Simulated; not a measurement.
## GaN (P6_3mc): Se_N, q = −1

One charge state (−1) of a substitutional impurity in GaN (P6_3mc), run in a cell of 72 host atoms with 1 N taken out and 1 Se put in.

Main program and level: unnamed code; plane-wave PAW DFT, r2SCAN; relaxation and single points of a defect supercell at fixed charge in a uniform background.

## Step 1: Set-up

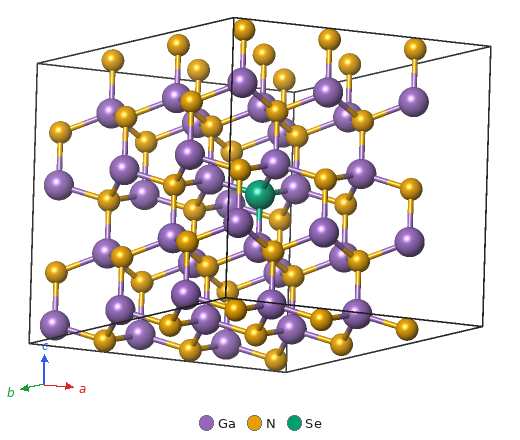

Start, viewed from a free direction; gallium purple, nitrogen orange, selenium teal. Some periodic images of atoms are drawn too.

The cell holds 72 atoms: 36 Ga, 35 N and 1 Se. Its edges and angles: a = 9.550 Å, b = 9.550 Å, c = 10.368 Å, α = 90.0°, β = 90.0°, γ = 120.0°. It derives from GaN (space group P6_3mc). Nearest the centre at fractional (0.556, 0.444, 0.438): Se35 at 0.00 Å, Ga26 at 1.95 Å, Ga58 at 1.95 Å, Ga34 at 1.95 Å, Ga33 at 1.95 Å, N28 at 3.18 Å, N32 at 3.18 Å, N60 at 3.18 Å. The cell carries charge −1.

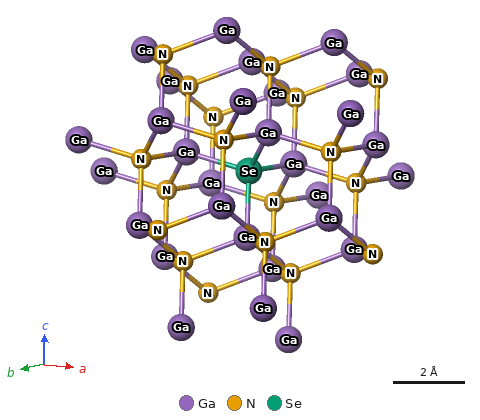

The atoms within 5 Å of the centre.

Structure file:

```xyz
72
Lattice="9.5498 0.0000 0.0000 -4.7749 8.2704 0.0000 0.0000 0.0000 10.3677" Properties=species:S:1:pos:R:3 pbc="T T T"
Ga    1.5916    0.9189    2.5873
Ga    0.0000    1.8379    5.1792
N     1.5916    0.9189    4.5405
N     0.0000    1.8379    1.9486
Ga    1.5916    0.9189    7.7711
Ga    0.0000    1.8379   10.3630
N     1.5916    0.9189    9.7243
N     0.0000    1.8379    7.1324
Ga    0.0000    3.6757    2.5873
Ga   -1.5916    4.5947    5.1792
N     0.0000    3.6757    4.5405
N    -1.5916    4.5947    1.9486
Ga    0.0000    3.6757    7.7711
Ga   -1.5916    4.5947   10.3630
N     0.0000    3.6757    9.7243
N    -1.5916    4.5947    7.1324
Ga   -1.5916    6.4325    2.5873
Ga   -3.1833    7.3515    5.1792
N    -1.5916    6.4325    4.5405
N    -3.1833    7.3515    1.9486
Ga   -1.5916    6.4325    7.7711
Ga   -3.1833    7.3515   10.3630
N    -1.5916    6.4325    9.7243
N    -3.1833    7.3515    7.1324
Ga    4.7749    0.9189    2.5873
Ga    3.1833    1.8379    5.1792
N     4.7749    0.9189    4.5405
N     3.1833    1.8379    1.9486
Ga    4.7749    0.9189    7.7711
Ga    3.1833    1.8379   10.3630
N     4.7749    0.9189    9.7243
N     3.1833    1.8379    7.1324
Ga    3.1833    3.6757    2.5873
Ga    1.5916    4.5947    5.1792
Se    3.1833    3.6757    4.5405
N     1.5916    4.5947    1.9486
Ga    3.1833    3.6757    7.7711
Ga    1.5916    4.5947   10.3630
N     3.1833    3.6757    9.7243
N     1.5916    4.5947    7.1324
Ga    1.5916    6.4325    2.5873
Ga    0.0000    7.3515    5.1792
N     1.5916    6.4325    4.5405
N     0.0000    7.3515    1.9486
Ga    1.5916    6.4325    7.7711
Ga    0.0000    7.3515   10.3630
N     1.5916    6.4325    9.7243
N     0.0000    7.3515    7.1324
Ga    7.9582    0.9189    2.5873
Ga    6.3665    1.8379    5.1792
N     7.9582    0.9189    4.5405
N     6.3665    1.8379    1.9486
Ga    7.9582    0.9189    7.7711
Ga    6.3665    1.8379   10.3630
N     7.9582    0.9189    9.7243
N     6.3665    1.8379    7.1324
Ga    6.3665    3.6757    2.5873
Ga    4.7749    4.5947    5.1792
N     6.3665    3.6757    4.5405
N     4.7749    4.5947    1.9486
Ga    6.3665    3.6757    7.7711
Ga    4.7749    4.5947   10.3630
N     6.3665    3.6757    9.7243
N     4.7749    4.5947    7.1324
Ga    4.7749    6.4325    2.5873
Ga    3.1833    7.3515    5.1792
N     4.7749    6.4325    4.5405
N     3.1833    7.3515    1.9486
Ga    4.7749    6.4325    7.7711
Ga    3.1833    7.3515   10.3630
N     4.7749    6.4325    9.7243
N     3.1833    7.3515    7.1324
```

Known beforehand: the electronic dielectric constant, (5.83, 5.83, 6.02), and the static one, (10.10, 10.10, 11.19), computed on the host (DFPT, PBEsol, on the r2SCAN cell), and a cell off the functional's own equilibrium shifts the ionic part.

The cell's shortest repeat is 9.5 Å.

## Step 2: Geometry, r2SCAN

Each atom starts 0.05 Å or so off its site in a random direction: a symmetric start keeps its symmetry, and would miss off-centre moves and Jahn–Teller distortions. Forces are taken at one point at (¼, ¼, ¼). The cell holds 1 electron more than the neutral one, with a uniform background that keeps it neutral on the whole.

File qm1.relax/input.yaml:

```yaml
crystal:
  lattice:
    - [3.18327254, 0.0, 0.0]
    - [-1.59163627, 2.75679489, 0.0]
    - [0.0, 0.0, 5.18383161]
  atoms:
    - { symbol: Ga, position: [0.66666667, 0.33333333, 0.49910624] }
    - { symbol: Ga, position: [0.33333333, 0.66666667, 0.99910624] }
    - { symbol: "N", position: [0.66666667, 0.33333333, 0.87589376] }
    - { symbol: "N", position: [0.33333333, 0.66666667, 0.37589376] }
  supercell: [3, 3, 2]
  defects: [{ substitution: { at: 34, symbol: Se } }]
total_charge: -1
basis:
  ecutwfc: 500
  xc_grid: 2
hamiltonian:
  xc: r2scan
  pseudopotentials: { kind: paw, paw: { folder: soft_1 } }
kpoints:
  mp_grid: { grid: [1, 1, 1], shift: [0.25, 0.25, 0.25] }
scf:
  occupations: { method: fixed }
  max_iter: 100
output:
  forces: true
  charged_corrections: { epsilon: [5.83, 5.83, 6.02], static_epsilon: [10.1, 10.1, 11.19] }
relax:
  f_tol: 0.02
  max_steps: 80
  random_displacement: { amplitude: 0.05, seed: 8571 }
checkpoint:
  write: "../qm1.relax.run"
  compress: false
  write_wavefunctions: true
  write_every: 100000
```

Command:

```bash
dft run input.yaml --threads 8 --pin off --max-ram 15073MiB --backend cpu --events-out ev --progress --plain --runs-dir out
```

Numbers of over 12 decimals in the logs are rounded to 6 here.

The log of the run:

```text
[... repeated set-up lines and file paths are left out, and long positions are rounded to six places ...]
Engine: dft, aarch64-unknown-linux-gnu
Pseudopotentials: kind: paw
Pseudopotential: Ga, paw, valence charge 13, recommended cutoff 500 eV (meta_gga), soft_1/Ga.paw
Pseudopotential: N, paw, valence charge 5, recommended cutoff 500 eV (meta_gga), soft_1/N.paw
Pseudopotential: Se, paw, valence charge 16, recommended cutoff 500 eV (meta_gga), soft_1/Se.paw
Functional definition: r2SCAN
  parameter k0 = 0.174
  parameter k1 = 0.065
  parameter a1 = 4.9479
  exchange = r2scan_x(k0 = k0, k1 = k1, a1 = a1)
  correlation = r2scan_c
Crystal: 72 atoms, lattice volume = 818.845 Å³
Basis set: ecut = 500 eV, 20899 PW (Γ), exchange–correlation on 144×144×160 points (8 copies of the dense FFT grid, shifted against one another)
Bands: 402, of which v1, the nominal top of the filled ones, is band 330 counted from 1 (329 counted from 0)
Symmetry: 1 space group operations
k-points: 1
Non-local potential: Ga, projectors of the file, l = 0: 2, l = 1: 2, l = 2: 3, l = 3: 1
Non-local potential: N, projectors of the file, l = 0: 2, l = 1: 2, l = 2: 1
Non-local potential: Se, projectors of the file, l = 0: 2, l = 1: 2, l = 2: 3, l = 3: 1
PAW form: soft (Blöchl's): semilocal exchange-correlation on the pseudo side does not see the compensation charge
PAW frozen core: Ga, regenerated for the run's functional (the file was generated under x = pbe(κ = 0.804, μ = 0.219515), c = pbe(β = 0.066725))
PAW frozen core: N, regenerated for the run's functional (the file was generated under x = pbe(κ = 0.804, μ = 0.219515), c = pbe(β = 0.066725))
PAW frozen core: Se, regenerated for the run's functional (the file was generated under x = pbe(κ = 0.804, μ = 0.219515), c = pbe(β = 0.066725))
PAW one-centre angular grid: Ga, 590 points (default); XC on 160 Gauss nodes
PAW one-centre angular grid: N, 302 points (default); XC on 160 Gauss nodes
PAW one-centre angular grid: Se, 590 points (default); XC on 160 Gauss nodes
Initial density: superposition of atomic densities (chi_scale 0.1, normalization cell, long waves kept (reshape's long-wave potential 0.05 eV rms))
Initial wavefunctions: pseudopotential atomic-orbital guess
Functional: x = r2scan, c = r2scan; τ floored in thin density (d = 2e-4 eV/Å³)
SCF iter   1: F=—  HF=-155434.414195 eV  |F-HF|=—  |Δ(HF+E_count)|=         —  Δρ=1.11e-1  dr2=8.77e1  dr2_τ=1.04e1  ethr=3.10e-3  ⟨swp⟩=4.0  Hψ=1077  notcnv=0  defer=69
preconditioner: auto → Resta (q_TF=auto, 2.632 Å⁻¹)  ε∞=4.5  [insulator: Δε(μ)=0.734 eV  Ē_g=17.803 eV  n_scr=242 (ndim 8)  ℏωp=33.1 eV  f_vac=0.000  ε∞_Penn≈4.5]
SCF iter   2: F=—  HF=-155417.016614 eV  |F-HF|=—  |Δ(HF+E_count)|=    1.74e1  Δρ=4.96e-2  dr2=1.15e1  dr2_τ=1.36e0  ethr=3.10e-3  ⟨swp⟩=3.0  Hψ=772  notcnv=0  defer=68
SCF iter   3: F=—  HF=-155418.407270 eV  |F-HF|=—  |Δ(HF+E_count)|=    1.39e0  Δρ=1.78e-2  dr2=1.88e0  dr2_τ=1.23e-1  ethr=1.74e-3  ⟨swp⟩=4.0  Hψ=789  notcnv=0  defer=68
SCF iter   4: F=—  HF=-155418.359324 eV  |F-HF|=—  |Δ(HF+E_count)|=   4.79e-2  Δρ=3.09e-3  dr2=6.74e-2  dr2_τ=4.39e-3  ethr=2.85e-4  ⟨swp⟩=3.0  Hψ=452  notcnv=0  defer=70
SCF iter   5: F=—  HF=-155418.396155 eV  |F-HF|=—  |Δ(HF+E_count)|=   3.68e-2  Δρ=2.39e-3  dr2=2.60e-2  dr2_τ=1.05e-3  ethr=1.02e-5  ⟨swp⟩=3.0  Hψ=671  notcnv=0  defer=70
SCF iter   6: F=—  HF=-155418.379689 eV  |F-HF|=—  |Δ(HF+E_count)|=   1.65e-2  Δρ=3.31e-4  dr2=1.12e-3  dr2_τ=4.43e-5  ethr=3.94e-6  ⟨swp⟩=2.0  Hψ=669  notcnv=0  defer=70
SCF iter   7: F=—  HF=-155418.380330 eV  |F-HF|=—  |Δ(HF+E_count)|=   6.41e-4  Δρ=1.32e-4  dr2=1.36e-4  dr2_τ=1.85e-5  ethr=1.70e-7  ⟨swp⟩=2.0  Hψ=734  notcnv=0  defer=69
SCF iter   8: F=—  HF=-155418.380326 eV  |F-HF|=—  |Δ(HF+E_count)|=   3.92e-6  Δρ=5.56e-5  dr2=2.39e-5  dr2_τ=1.38e-6  ethr=2.05e-8  ⟨swp⟩=2.0  Hψ=667  notcnv=0  defer=68
SCF iter   9: F=-155418.380333 eV  HF=-155418.380336 eV  |F-HF|=3.30e-6  |Δ(HF+E_count)|=   9.60e-6  Δρ=2.26e-5  dr2=4.46e-6  dr2_τ=3.36e-7  ethr=1.52e-9  ⟨swp⟩=4.0  Hψ=1394  notcnv=0
SCF 1 converged in 9 iterations: F = -155418.380333 eV  dr2 = 4.46e-6
  greatest PAW one-centre occupation: 1.000 electrons in one spin orbital (limit 2), on the Se atom at site 34 (counted from 0), in its partial waves of l = 2
relax step   1: F+E_penalty+E_count = -155418.38033274 eV  Δ(F+E_penalty+E_count) = +0.000e0 eV  max|allowed force component| = 1.269e1 eV/Å  Δτ_max = 0.0000 Å  (9 SCF iters, dr2 threshold 1.00e-5 eV, accepted)
[... the SCF cycles and remarks between the steps are left out from here to the last step ...]
relax step   2: F+E_penalty+E_count = -155424.65969588 eV  Δ(F+E_penalty+E_count) = -6.279e0 eV  max|allowed force component| = 4.222e0 eV/Å  Δτ_max = 0.1949 Å  (6 SCF iters, dr2 threshold 1.00e-4 eV, accepted)
relax step   3: F+E_penalty+E_count = -155426.77412891 eV  Δ(F+E_penalty+E_count) = -2.114e0 eV  max|allowed force component| = 1.193e0 eV/Å  Δτ_max = 0.2000 Å  (6 SCF iters, dr2 threshold 1.00e-4 eV, accepted)
relax step   4: F+E_penalty+E_count = -155426.91923489 eV  Δ(F+E_penalty+E_count) = -1.451e-1 eV  max|allowed force component| = 2.285e-1 eV/Å  Δτ_max = 0.0644 Å  (5 SCF iters, dr2 threshold 1.00e-4 eV, accepted)
relax step   5: F+E_penalty+E_count = -155426.92526011 eV  Δ(F+E_penalty+E_count) = -6.025e-3 eV  max|allowed force component| = 3.002e-2 eV/Å  Δτ_max = 0.0124 Å  (5 SCF iters, dr2 threshold 3.26e-6 eV, accepted)
SCF iter   1: F=—  HF=-155426.924857 eV  |F-HF|=—  |Δ(HF+E_count)|=         —  Δρ=1.56e-4  dr2=8.63e-5  dr2_τ=2.19e-4  ethr=1.73e-7  ⟨swp⟩=4.0  Hψ=909  notcnv=0  defer=70
SCF iter   2: F=—  HF=-155426.925437 eV  |F-HF|=—  |Δ(HF+E_count)|=   5.80e-4  Δρ=8.07e-5  dr2=1.99e-5  dr2_τ=3.40e-7  ethr=1.31e-8  ⟨swp⟩=2.0  Hψ=765  notcnv=0  defer=67
SCF iter   3: F=—  HF=-155426.925438 eV  |F-HF|=—  |Δ(HF+E_count)|=   9.80e-7  Δρ=1.42e-5  dr2=1.74e-6  dr2_τ=1.59e-7  ethr=3.02e-9  ⟨swp⟩=2.0  Hψ=665  notcnv=0  defer=67
SCF iter   4: F=—  HF=-155426.925439 eV  |F-HF|=—  |Δ(HF+E_count)|=   3.77e-7  Δρ=6.95e-6  dr2=3.22e-7  dr2_τ=4.93e-8  ethr=2.64e-10  ⟨swp⟩=2.0  Hψ=660  notcnv=0  defer=67
SCF iter   5: F=-155426.925439 eV  HF=-155426.925439 eV  |F-HF|=3.43e-9  |Δ(HF+E_count)|=   1.34e-8  Δρ=2.17e-6  dr2=3.43e-8  dr2_τ=1.57e-9  ethr=1.52e-11  ⟨swp⟩=4.0  Hψ=1355  notcnv=0
SCF 6 converged in 5 iterations: F = -155426.925439 eV  dr2 = 3.43e-8
relax step   6: F+E_penalty+E_count = -155426.92543860 eV  Δ(F+E_penalty+E_count) = -1.785e-4 eV  max|allowed force component| = 1.287e-2 eV/Å  Δτ_max = 0.0016 Å  (5 SCF iters, accepted)
NSCF: frozen V_eff on 1 k-points
the band table was solved once a step of the walk had ended and its energy, with any forces and stress, was formed, with the checks that follow a solve (1499 applications of the Hamiltonian). They found nothing against the state; [...]
iter 1 solved again at ethr=5.21e-12 eV; its pass at ethr=3.10e-3 eV (dr2=3.44e-8 eV) is discarded
SCF iter   1: F=—  HF=-155426.925439 eV  |F-HF|=—  |Δ(HF+E_count)|=         —  Δρ=2.17e-6  dr2=3.43e-8  dr2_τ=1.57e-9  ethr=5.21e-12  ⟨swp⟩=2.0  Hψ=1442  notcnv=0
SCF iter   2: F=-155426.925439 eV  HF=-155426.925439 eV  |F-HF|=2.88e-9  |Δ(HF+E_count)|=   2.42e-9  Δρ=1.30e-6  dr2=1.35e-8  dr2_τ=2.81e-10  ethr=5.20e-12  ⟨swp⟩=3.0  Hψ=1066  notcnv=0
SCF 7 converged in 2 iterations: F = -155426.925439 eV  dr2 = 1.35e-8
NSCF: frozen V_eff on 1 k-points
the band table was solved once a step of the walk had ended and its energy, with any forces and stress, was formed, with the checks that follow a solve (1122 applications of the Hamiltonian). They found nothing against the state; [...]
SCF converged after 2 iterations
Free energy (F): -155426.925439 eV
Harris-Foulkes:  -155426.925439 eV  (|F-HF|=2.88e-9)
Internal energy: -155426.925439 eV  (E = F + TS)
E sigma→0 (E₀):  -155426.925439 eV
Fermi energy:    13.498783 eV
--- Per-component energies (eV) ---
  E_band       = -757.075594
  E_kinetic    = 8688.741778
  E_local      = -52845.173039  (includes V_loc(G=0)·N_el)
  E_nonlocal   = -2300.750919
  E_hartree    = 33472.782743
  E_xc         = -4220.065089
  E_vxc        = -5093.950201  (∫ρ·V_xc dr)
  E_paw        = -79089.520664  (= ΣΔE_a)
  E_vpaw       = -16428.583577  (= ΣTr[D̂ρ^β])
  E_aug_tail   = 0.000938  (compensation charges beyond the density's cutoff)
  E_vtau       = 277.073955  (kinetic-family band-sum trace: ∫τ·v_τ [+ j·A + Jᵃ·Aᵃ] dr)
  E_ewald      = -59106.631306
  E_core_change = -26.309880  (= ΣΔE_core)
  E_smearing   = -0.000000  (= −TS)
  E_closure    = 0.000000  (closes the sum)
  E_deformation_potential = -18.352694  (in the stress; not in F)
  Σ components = -155426.925439   (vs F -155426.925439, Δ=0.00e0)
--- Forces (eV/Å), atoms counted from 1 ---
  atom   1  Ga     0.00066874     0.00010168     0.00023003
  atom   2  Ga     0.00046741     0.00058172    -0.00370455
  [... 23 atoms left out ...]
  atom  26  Ga    -0.00028284     0.01039872    -0.00309188
  [... 1 atom left out ...]
  atom  28  N      0.00072106     0.00001343     0.00556986
  [... 3 atoms left out ...]
  atom  32  N     -0.00052405    -0.00101362    -0.00052463
  atom  33  Ga    -0.00089296    -0.00127664    -0.01283753
  atom  34  Ga    -0.00069601    -0.00146246    -0.00193594
  atom  35  Se     0.00050616    -0.00364568     0.01004365
  atom  36  N      0.00098636     0.00073295     0.00372270
  [... 21 atoms left out ...]
  atom  58  Ga    -0.00006859    -0.00126350    -0.00009621
  [... 1 atom left out ...]
  atom  60  N      0.00064633     0.00006784     0.00292179
  [... 3 atoms left out ...]
  atom  64  N     -0.00236348    -0.00140726     0.00078764
  [... 8 atoms left out ...]
  max |Σ_I F_I| component: 4.50e-3 eV/Å
--- Charged-cell corrections in eV (Makov–Payne, q = -1.000 e, ε = [10.100, 10.100, 11.190]) ---
  F (periodic)     = -155426.925439  (uncorrected; the corrections below are reported, never added to it)
  E_corr1          = +0.209877  (monopole, q²α_M/2ε̄L, of the cell on which ε is isotropic)
  F Makov-Payne    = -155426.715562  (F + E_corr1; no measured alignment; for a localised charge, not one spread in a band: unchecked)
  no potential alignment in this run, which stands beside a crystal: run the host's input off dft write-host-input, and read the two finished runs by dft place-levels (neither reads a slab, a wire or a sheet, whose cell leaves a vacuum)
--- Band table (eV) ---
  k-point 0: bands = ["-37.9025", "-37.9012", "-37.8954", "-37.8901", [... 394 left out ...] "18.8712", "18.9941", "19.0509", "19.1744"]
--- Relaxed structure (6 steps of the walk, 6 accepted, 0 SCFs on fresh bases) ---
  F+E_penalty+E_count = -155426.92543860 eV   max|allowed force component| = 1.287e-2 eV/Å
  atoms:
    - { symbol: Ga, position: [0.221503, 0.109467, 0.248584] }
    - { symbol: Ga, position: [0.109796, 0.220804, 0.500671] }
    [... 23 atoms left out ...]
    - { symbol: Ga, position: [0.424047, 0.181858, 0.512810] }
    [... 1 atom left out ...]
    - { symbol: N, position: [0.441255, 0.215822, 0.181693] }
    [... 3 atoms left out ...]
    - { symbol: N, position: [0.441714, 0.217394, 0.695433] }
    - { symbol: Ga, position: [0.555644, 0.443741, 0.210549] }
    - { symbol: Ga, position: [0.423523, 0.574975, 0.512522] }
    - { symbol: Se, position: [0.556596, 0.444505, 0.435895] }
    - { symbol: N, position: [0.441569, 0.557885, 0.181633] }
    [... 21 atoms left out ...]
    - { symbol: Ga, position: [0.819434, 0.575813, 0.513042] }
    [... 1 atom left out ...]
    - { symbol: N, position: [0.783659, 0.558138, 0.181362] }
    [... 3 atoms left out ...]
    - { symbol: N, position: [0.781673, 0.557161, 0.695255] }
    [... 8 atoms left out ...]
```

Elapsed: 99 s, on 8 threads of Arm Neoverse V2, shared host; peak memory 2.9 GiB; 12 min of CPU time.

Relaxation path:

| step | energy less that of the first step (eV) | largest force component (eV/Å) |
| --- | --- | --- |
| 1 | 0.0000 | 12.6877 |
| 2 | -6.2794 | 4.2224 |
| 3 | -8.3938 | 1.1932 |
| 4 | -8.5389 | 0.2285 |
| 5 | -8.5449 | 0.0300 |
| 6 | -8.5451 | 0.0129 |

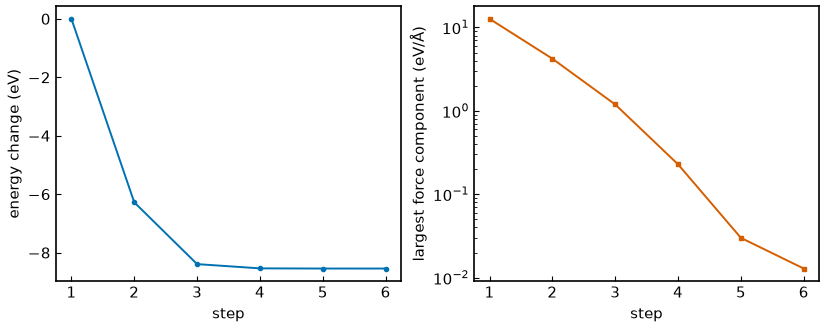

Energy and largest force along the relaxation.

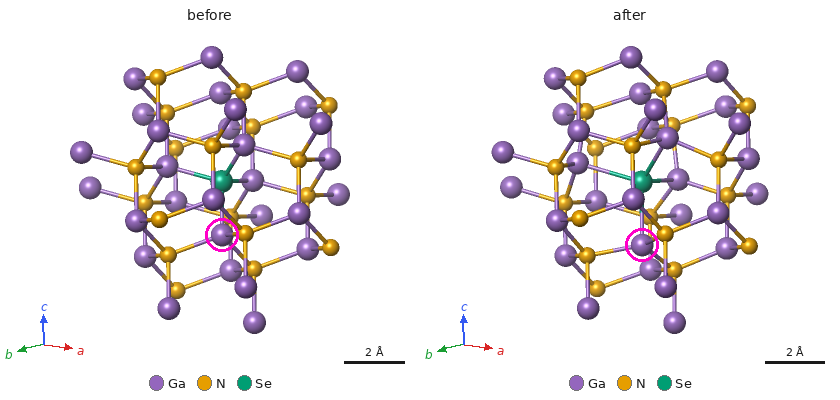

Before and after: the atoms that start within 5 Å of the centre. Ga33, which moves most, is ringed if it is among them.

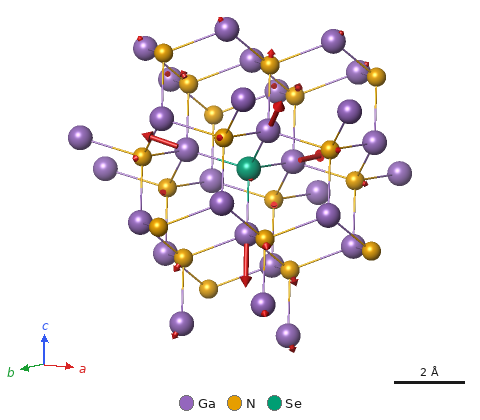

Displacements in the relaxation from the typed sites near the centre, exaggerated, the mean shift taken out; the longest in the cell stands for 0.41 Å.

The atoms that moved most (Å, from the sites as typed, ahead of the random displacement, the mean shift of all atoms taken out):

| atom | dx | dy | dz | length |
| --- | --- | --- | --- | --- |
| Ga33 | 0.003 | -0.001 | -0.408 | 0.408 |
| Ga58 | 0.300 | 0.173 | 0.136 | 0.372 |
| Ga34 | -0.294 | 0.166 | 0.131 | 0.362 |
| Ga26 | -0.004 | -0.329 | 0.134 | 0.355 |
| N60 | 0.042 | 0.027 | -0.072 | 0.088 |
| N36 | -0.040 | 0.025 | -0.069 | 0.084 |
| N28 | -0.001 | -0.048 | -0.068 | 0.083 |
| N32 | -0.005 | -0.035 | 0.074 | 0.082 |

The largest force component ends at 0.0129 eV/Å, within the tolerance of 0.02 eV/Å. The energy fell by 8.55 eV, counted from the randomly displaced start.

Neighbours of Se35 at the end:

```csv
atom,distance (Å)
Ga26,2.314
Ga58,2.316
Ga34,2.320
Ga33,2.336
N67,3.223
N43,3.226
N59,3.226
N27,3.230
N11,3.234
N3,3.236
N60,3.239
N36,3.243
N28,3.244
Ga37,3.251
N64,3.270
N40,3.279
```

[end of part 1 of 2]

[Logs are printed without paths, hosts, clocks, repeated set-up lines and the standing remarks that a program may print on its own settings, such as how far it seeks lower states.]

[Hosts, paths, dates, database ids (printed as entryN), source tags and the programs' standing remarks are cut or masked in the printed files.]

[A defect's name tells the site on which it was built; relaxed atoms can leave that site.]

[For some hosts the program warned that the k-mesh of the response run may be too coarse for force constants and the static dielectric constant; such warnings are not shown here.]
